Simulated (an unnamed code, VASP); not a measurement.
**CaCo2As2 in two plane-wave programs**

One calculation is typed for both programs; each brings its own data sets and cutoff. How far apart do they land?

Calculated with the unnamed code; plane waves, with VASP 6.6.1 beside it; single point at LDA.

### 1. Set-up

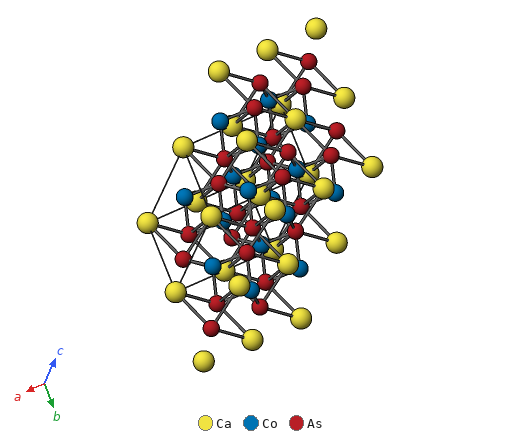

The cell as given, slightly off an axis (calcium yellow, cobalt blue, arsenic red). 1×2×2 cells are drawn. Bonds to atoms that aren't drawn are left out. Some periodic images of atoms are drawn too.

### 2. The unnamed code: single point, LDA

The unnamed code runs on its default PAW (the set named soft_2) files.

A single point gives forces, pressure and levels at one fixed geometry, so differences don't come from the geometry; what else differs is listed under the comparison.

The input, input.yaml:

```yaml
crystal:
  lattice:
    - [-4.0087228188, 4.0087228188, 10.0940168002]
    - [2.0043614094, -2.0043614094, 5.0470084001]
    - [2.0043614094, 2.0043614094, -5.0470084001]
  atoms:
    - { symbol: Ca, position: [0.0, 0.0, 0.0] }
    - { symbol: Ca, position: [0.5, 0.0, 0.0] }
    - { symbol: Co, position: [0.375, 0.25, 0.5], spin: 2.0 }
    - { symbol: Co, position: [0.875, 0.25, 0.5], spin: -2.0 }
    - { symbol: Co, position: [0.125, 0.75, 0.5], spin: 2.0 }
    - { symbol: Co, position: [0.625, 0.75, 0.5], spin: -2.0 }
    - { symbol: As, position: [0.18174192, 0.36348384, 0.0] }
    - { symbol: As, position: [0.68174192, 0.36348384, 0.0] }
    - { symbol: As, position: [0.31825808, 0.63651616, 0.0] }
    - { symbol: As, position: [0.81825808, 0.63651616, 0.0] }
hamiltonian:
  xc: lda
  pseudopotentials: { kind: paw }
magnetization:
  spin_polarized: true
kpoints:
  mp_grid: { grid: [8, 8, 8] }
scf:
  occupations: { method: fermi_dirac, width: 0.05 }
  n_extra_bands: 12
output:
  forces: true
  stress: true
  eigenvalues: true
  write_density: true
  write_potential: true
  elf: true
  volumetric_format: npy
```

On the command line:

```
> dft run input.yaml --threads 4 --pin off --max-ram 9216MiB --backend cpu --events-out ev --progress --plain --runs-dir out
```

Numbers of over 12 decimals in the logs are rounded to 6 here.

The log of the run:

```text
scf.n_extra_bands = 12 over 74 filled bands (N_el = 148.0): the run solves 86 bands
Engine: dft, aarch64-unknown-linux-gnu
Pseudopotentials: kind: paw
Pseudopotential: Ca, paw, valence charge 10, recommended cutoff 420 eV (normal), Ca.paw
Pseudopotential: Co, paw, valence charge 17, recommended cutoff 420 eV (normal), Co.paw
Pseudopotential: As, paw, valence charge 15, recommended cutoff 420 eV (normal), As.paw
Functional definition: SPW92
  exchange = slater_x
  correlation = pw_c
Crystal: 10 atoms, lattice volume = 162.209 Å³
Basis set: ecut = 420 eV, 3171 PW (Γ)
Bands: 86, of which v1, the nominal top of the filled ones, is band 74 counted from 1 (73 counted from 0)
Symmetry: 4 space group operations
Space group: C2/m (ITA 12), of the structure as read, at distance tolerance 5.5e-5 Å
Magnetic group: BNS 12.63 (UNI 70), of the structure as read, at distance tolerance 5.5e-5 Å
k-points: 150 of 512
Non-local potential: Ca, projectors of the file, l = 0: 3, l = 1: 2, l = 2: 2
Non-local potential: Co, projectors of the file, l = 0: 3, l = 1: 2, l = 2: 3, l = 3: 1
Non-local potential: As, projectors of the file, l = 0: 2, l = 1: 2, l = 2: 3, l = 3: 1
PAW form: soft (Blöchl's): semilocal exchange-correlation on the pseudo side does not see the compensation charge
PAW frozen core: Ca, regenerated for the run's functional, and the local potential with it (the file was generated under x = pbe(κ = 0.804, μ = 0.219515), c = pbe(β = 0.066725))
PAW frozen core: Co, regenerated for the run's functional, and the local potential with it (the file was generated under x = pbe(κ = 0.804, μ = 0.219515), c = pbe(β = 0.066725))
PAW frozen core: As, regenerated for the run's functional, and the local potential with it (the file was generated under x = pbe(κ = 0.804, μ = 0.219515), c = pbe(β = 0.066725))
PAW one-centre angular grid: Ca, 110 points (default); XC on 64 Gauss nodes
PAW one-centre angular grid: Co, 590 points (default); XC on 64 Gauss nodes
PAW one-centre angular grid: As, 590 points (default); XC on 64 Gauss nodes
Initial density: superposition of atomic densities (chi_scale 0.1, normalization cell, long waves kept (reshape's long-wave potential 0.00 eV rms))
Starting moments: Σ|m| = 8 μB on 4 of 10 sites
Starting magnetic order: antiferromagnet; a translation exchanges its spin sublattices: spin-degenerate at every k-point
Initial wavefunctions: pseudopotential atomic-orbital guess
Functional: x = slater, c = lda
SCF iter   1: F=—  HF=-42897.906620 eV  |F-HF|=—  |Δ(HF+E_count)|=         —  Δρ=9.54e-2 (↑9.54e-2 ↓9.54e-2)  dr2=1.99e1  dr2_m=8.01e0  M=0.000 μB ∫|m|=3.826 μB  β_m=0.30  ethr=3.10e-3  ⟨swp⟩=7.3  Hψ=49132  notcnv=0  defer=40
Mixer restart at iter 1: flushing history
preconditioner: auto → Kerker (q_TF=auto, 2.687 Å⁻¹)  [metal: Δε(μ)=0.004 eV  Ē_g=9.069 eV  σ=0.050 eV  W_gap=0.02  n_scr=56 (ndim 8)  ℏωp=24.7 eV  f_vac=0.000  D(μ)=11.40/eV (n_scr^D=136)]
spin=Collinear: Kerker preconditioning applied to the charge; magnetization (m = ρ↑ − ρ↓) channel mixes plain (no charge-response kernel on spin).
SCF iter   2: F=—  HF=-42891.254894 eV  |F-HF|=—  |Δ(HF+E_count)|=    6.65e0  Δρ=5.25e-2 (↑5.25e-2 ↓5.25e-2)  dr2=1.84e0  dr2_m=3.80e0  M=0.000 μB ∫|m|=3.784 μB  β_m=0.39  ethr=3.10e-3  ⟨swp⟩=3.0  Hψ=26656  notcnv=0  defer=301
SCF iter   3: F=—  HF=-42894.518326 eV  |F-HF|=—  |Δ(HF+E_count)|=    3.26e0  Δρ=4.60e-2 (↑4.60e-2 ↓4.60e-2)  dr2=1.04e0  dr2_m=2.98e0  M=0.000 μB ∫|m|=2.944 μB  β_m=0.46  ethr=1.24e-3  ⟨swp⟩=2.9  Hψ=20152  notcnv=0  defer=368
SCF iter   4: F=—  HF=-42897.222852 eV  |F-HF|=—  |Δ(HF+E_count)|=    2.70e0  Δρ=3.00e-2 (↑3.00e-2 ↓3.00e-2)  dr2=1.60e0  dr2_m=1.07e0  M=0.000 μB ∫|m|=1.939 μB  β_m=0.72  ethr=7.03e-4  ⟨swp⟩=3.0  Hψ=19190  notcnv=0  defer=368
SCF iter   5: F=—  HF=-42897.603766 eV  |F-HF|=—  |Δ(HF+E_count)|=   3.81e-1  Δρ=1.78e-2 (↑1.78e-2 ↓1.78e-2)  dr2=1.10e0  dr2_m=3.63e-2  M=0.000 μB ∫|m|=0.560 μB  β_m=0.92  ethr=7.03e-4  ⟨swp⟩=3.3  Hψ=28500  notcnv=0  defer=425
SCF iter   6: F=—  HF=-42897.743175 eV  |F-HF|=—  |Δ(HF+E_count)|=   1.39e-1  Δρ=1.29e-2 (↑1.29e-2 ↓1.29e-2)  dr2=6.64e-1  dr2_m=1.61e-2  M=0.000 μB ∫|m|=0.551 μB  β_m=0.96  ethr=7.03e-4  ⟨swp⟩=2.2  Hψ=16779  notcnv=0  defer=416
SCF iter   7: F=—  HF=-42897.736227 eV  |F-HF|=—  |Δ(HF+E_count)|=   6.95e-3  Δρ=3.19e-3 (↑3.19e-3 ↓3.19e-3)  dr2=1.15e-2  dr2_m=1.27e-2  M=0.000 μB ∫|m|=0.535 μB  β_m=0.80  ethr=4.49e-4  ⟨swp⟩=3.0  Hψ=23656  notcnv=0  defer=416
SCF iter   8: F=—  HF=-42897.729508 eV  |F-HF|=—  |Δ(HF+E_count)|=   6.72e-3  Δρ=2.14e-3 (↑2.14e-3 ↓2.14e-3)  dr2=2.93e-3  dr2_m=6.48e-3  M=0.000 μB ∫|m|=0.424 μB  β_m=0.90  ethr=7.74e-6  ⟨swp⟩=2.1  Hψ=24970  notcnv=0  defer=409
SCF iter   9: F=—  HF=-42897.729767 eV  |F-HF|=—  |Δ(HF+E_count)|=   2.59e-4  Δρ=2.30e-3 (↑2.30e-3 ↓2.30e-3)  dr2=3.03e-2  dr2_m=1.43e-4  M=0.000 μB ∫|m|=0.123 μB  β_m=0.90  ethr=1.98e-6  ⟨swp⟩=2.0  Hψ=25343  notcnv=0  defer=420  recentre
SCF iter  10: F=—  HF=-42897.730031 eV  |F-HF|=—  |Δ(HF+E_count)|=   2.64e-4  Δρ=2.24e-4 (↑2.24e-4 ↓2.24e-4)  dr2=2.50e-4  dr2_m=2.79e-5  M=0.000 μB ∫|m|=0.061 μB  β_m=0.97  ethr=1.98e-6  ⟨swp⟩=2.0  Hψ=24935  notcnv=0  defer=420
[...]
SCF iter  14: F=—  HF=-42897.730040 eV  |F-HF|=—  |Δ(HF+E_count)|=   3.55e-8  Δρ=4.03e-6 (↑4.03e-6 ↓4.03e-6)  dr2=5.11e-8  dr2_m=1.76e-8  M=0.000 μB ∫|m|=0.001 μB  β_m=1.00  ethr=8.17e-10  ⟨swp⟩=2.0  Hψ=16061  notcnv=0  defer=420
SCF iter  15: F=—  HF=-42897.730040 eV  |F-HF|=—  |Δ(HF+E_count)|=   1.06e-9  Δρ=1.72e-6 (↑1.72e-6 ↓1.72e-6)  dr2=1.54e-8  dr2_m=1.69e-10  M=0.000 μB ∫|m|=0.000 μB  β_m=0.89  ethr=3.45e-11  ⟨swp⟩=2.1  Hψ=20827  notcnv=0  defer=420
SCF iter  16: F=-42897.730040 eV  HF=-42897.730040 eV  |F-HF|=9.53e-10  |Δ(HF+E_count)|=   2.89e-9  Δρ=5.31e-7 (↑5.31e-7 ↓5.31e-7)  dr2=1.19e-9  dr2_m=1.75e-11  M=0.000 μB ∫|m|=0.000 μB  ethr=1.04e-11  ⟨swp⟩=12.4  Hψ=84391  notcnv=0
SCF 1 converged in 16 iterations: F = -42897.730040 eV  dr2 = 1.19e-9
  greatest PAW one-centre occupation: 1.002 electrons in one spin orbital (limit 2), on the Co atom at site 5 (counted from 0), in its partial waves of l = 1
Initial density: read from a saved state, or passed on in memory by an earlier SCF of this step, an earlier step, the calling program or the single point that the run made first
Starting moments: Σ|m| = 8 μB on 4 of 10 sites; this step starts from the density that it was given
Initial wavefunctions: those read from a saved state, or passed on in memory by an earlier step or the calling program
the translation (0.5, 0, 0) carries every atom to within crystal.symmetry.tolerance of an atom of its element with the starting moment reversed, but both spin channels are solved: the run starts from a saved state that isn't shown to keep it, or this solve from the single point that its walk made first
iter 1 solved again at ethr=1.00e-12 eV; its pass at ethr=6.76e-7 eV (dr2=1.19e-9 eV) is discarded
SCF iter   1: F=—  HF=-42897.730040 eV  |F-HF|=—  |Δ(HF+E_count)|=         —  Δρ=5.31e-7 (↑5.31e-7 ↓5.31e-7)  dr2=1.19e-9  dr2_m=1.75e-11  M=0.000 μB ∫|m|=0.000 μB  ethr=1.00e-12  ⟨swp⟩=1.0  Hψ=107725  notcnv=0
preconditioner: auto → Kerker (q_TF=auto, 2.687 Å⁻¹)  [metal: Δε(μ)=0.001 eV  Ē_g=9.129 eV  σ=0.050 eV  W_gap=0.00  n_scr=56 (ndim 8)  ℏωp=24.7 eV  f_vac=0.000  D(μ)=13.13/eV (n_scr^D=148)]
spin=Collinear: Kerker preconditioning applied to the charge; magnetization (m = ρ↑ − ρ↓) channel mixes plain (no charge-response kernel on spin).
SCF iter   2: F=-42897.730039 eV  HF=-42897.730040 eV  |F-HF|=7.81e-8  |Δ(HF+E_count)|=   6.84e-9  Δρ=3.91e-6 (↑3.91e-6 ↓3.91e-6)  dr2=8.41e-8  dr2_m=1.81e-11  M=0.000 μB ∫|m|=0.000 μB  ethr=1.00e-12  ⟨swp⟩=1.0  Hψ=97196  notcnv=0
SCF 2 converged in 2 iterations: F = -42897.730039 eV  dr2 = 8.41e-8
  greatest PAW one-centre occupation: 1.002 electrons in one spin orbital (limit 2), on the Co atom at site 4 (counted from 0), in its partial waves of l = 1
WARN: the starting moments were not kept: the SCF closed with an absolute magnetisation of 1.3e-4 μB, where they sum to 8 μB in size (4 sites). That is at most 0.1 of that sum. Measured as dr2_m measures the in/out step, that magnetisation stands 1.0e-8 eV from none, at or under the dr2_threshold of 1.0e-7 eV: it is no larger than a step whose dr2_m would equal this threshold. The system may hold no moment; this SCF  [...]
SCF converged after 16 iterations
Magnetization: 0.0000 μB (74.0000 up, 74.0000 down)
Absolute magnetization: 0.0001 μB (∫|ρ↑−ρ↓|, with the PAW one-centre terms)
Spin contamination: 0.0000 ħ² per cell (⟨S²⟩ above its minimum at these occupations)
Per-site moments (μB) at R_I (Å): [(-6.345749048182355e-18, 1.300115), (6.345163215259076e-18, 1.300115), (-2.9913010908192047e-5, 0.952299), (2.9913010908192033e-5, 0.952299), (-2.991301090814545e-5, 0.952299), (2.9913010908145467e-5, 0.952299), (-2.466750044113923e-7, 0.952299), (2.46675004411393e-7, 0.952299), (-2.4667500445352083e-7, 0.952299), (2.466750044535218e-7, 0.952299)]
Free energy (F): -42897.730040 eV
Harris-Foulkes:  -42897.730040 eV  (|F-HF|=9.53e-10)
Internal energy: -42897.625702 eV  (E = F + TS)
E sigma→0 (E₀):  -42897.677871 eV
Entropy (-TS):   -0.104337 eV (-10.434 meV/atom)
Fermi energy:    13.545803 eV
--- Per-component energies (eV) ---
  E_band       = -2231.512783
  E_kinetic    = 2802.908012
  E_local      = -23451.917155  (includes V_loc(G=0)·N_el)
  E_nonlocal   = -662.177964
  E_hartree    = 10890.579384
  E_xc         = -1221.422560
  E_vxc        = -1483.186303  (∫ρ·V_xc dr)
  E_paw        = -14478.347027  (= ΣΔE_a)
  E_vpaw       = -1218.293024  (= ΣTr[D̂ρ^β])
  E_aug_tail   = 0.000245  (compensation charges beyond the density's cutoff)
  E_ewald      = -16787.788891
  E_core_change = 10.540254  (= ΣΔE_core)
  E_smearing   = -0.104337  (= −TS)
  E_closure    = 0.000000  (closes the sum)
  Σ components = -42897.730040   (vs F -42897.730040, Δ=0.00e0)
--- Forces (eV/Å), atoms counted from 1 ---
  atom   1  Ca     0.00000000     0.00000000    -0.00000000
  atom   2  Ca     0.00000000    -0.00000000     0.00000000
  atom   3  Co     0.00000000    -0.00043811     0.00707240
  atom   4  Co     0.00000000    -0.00043811     0.00707240
  atom   5  Co     0.00000000     0.00043811    -0.00707240
  atom   6  Co     0.00000000     0.00043811    -0.00707240
  atom   7  As     0.00000000     0.00011359    -0.18530163
  atom   8  As     0.00000000     0.00011359    -0.18530163
  atom   9  As     0.00000000    -0.00011359     0.18530163
  atom  10  As     0.00000000    -0.00011359     0.18530163
  max |Σ_I F_I| component: 4.07e-20 eV/Å
--- Stress (GPa, compression-positive) ---
       -7.879022       0.000000       0.000000
        0.000000      -7.936219      -0.003934
        0.000000      -0.003934      -5.044164
  P = ⅓ Tr σ = -6.9531 GPa (-69.531 kbar)
--- Band table (eV; the first three rows and the last of 300) ---
  k-point 0 ↑: bands = [... 70 lower, 12.7082, 12.7097, 13.2409, 13.8239, 14.1538, 14.4926, 14.7270, 15.0546, ... 8 higher]
  k-point 1 ↑: bands = [... 70 lower, 12.5701, 12.6671, 13.4207, 13.5463, 13.6309, 14.0234, 14.3217, 14.5040, ... 8 higher]
  k-point 2 ↑: bands = [... 70 lower, 12.3882, 12.7404, 13.1271, 13.4034, 13.5138, 13.6815, 13.8211, 14.2302, ... 8 higher]
  k-point 149 ↓: bands = [... 70 lower, 13.2989, 13.2989, 13.5817, 13.5817, 14.6047, 14.6047, 15.1975, 15.1975, ... 8 higher]
```

Wall time 5.5 min (4 threads of Arm Neoverse V2, shared host); peak memory 3.8 GiB.

The run ends at a pressure of -6.95 GPa, with forces up to 0.19 eV/Å.

(Part 1 of 2 ends here.)

[Lines on the potential files, build, host, timing and source positions are cut from VASP's logs without a mark.]

[Logs are printed without paths, hosts, clocks, repeated set-up lines and the standing remarks that a program may print on its own settings, such as how far it seeks lower states.]

[Hosts, paths, dates, database ids (printed as entryN), source tags and the programs' standing remarks are cut or masked in the printed files.]
